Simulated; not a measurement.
# A sum rule for Al₂O₃

Corundum (Al₂O₃) in the trigonal space group R3̄c, a = 4.760 Å and c = 12.996 Å. The response was computed with r²SCAN, for independent particles, on a mesh of 8 × 8 × 8 k-points with the bands interpolated in between, with Gaussian lines of 0.17 eV full width. The field points across the optic axis.

By the Kramers–Kronig relation, ε₂ at all energies fixes ε₁ at zero, which with the ions held still is ε∞.

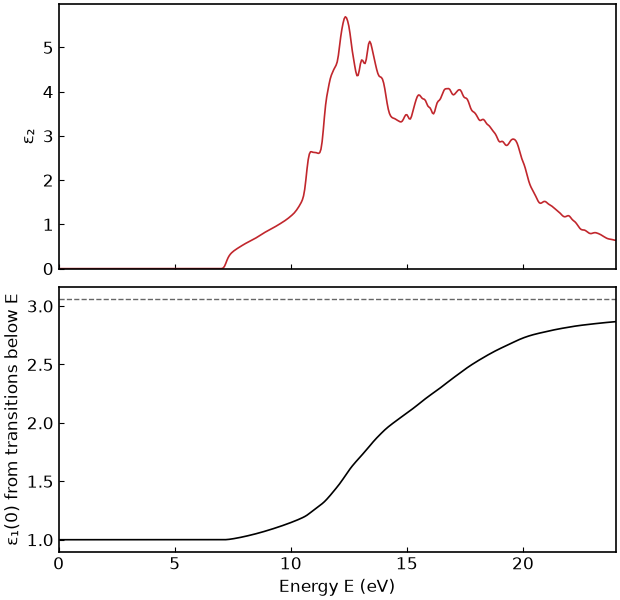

The lower curve adds up the transitions by ε₁(0) = 1 + (2/π) ∫ ε₂(E)/E dE, from zero to the energy on the axis. The dashed line marks where the run's own curve of ε₁ starts, 3.06. Half of what exceeds 1 is reached at 14.6 eV; transitions above 20 eV add 0.33. The integral ends at 2.87; the missing 0.19 belongs to transitions beyond the plot. Weighted with E instead of 1/E, the same integral counts electrons: up to 24 eV it comes to 12.9 electrons for each Al₂O₃.

Local fields, left out here, as a rule lower ε∞. No excitons are included, and in a crystal with so wide a gap they dominate the measured onset. r²SCAN as a rule gives too small a gap, and with it too large a dielectric constant.

Measured cost: 45 s on 8 threads of Arm Neoverse V2, shared host (SCF, optical response and bands, r2SCAN, Al2O3, 10 atoms, k-mesh 6×6×6, cutoff 500 eV, dense mesh 8×8×8).
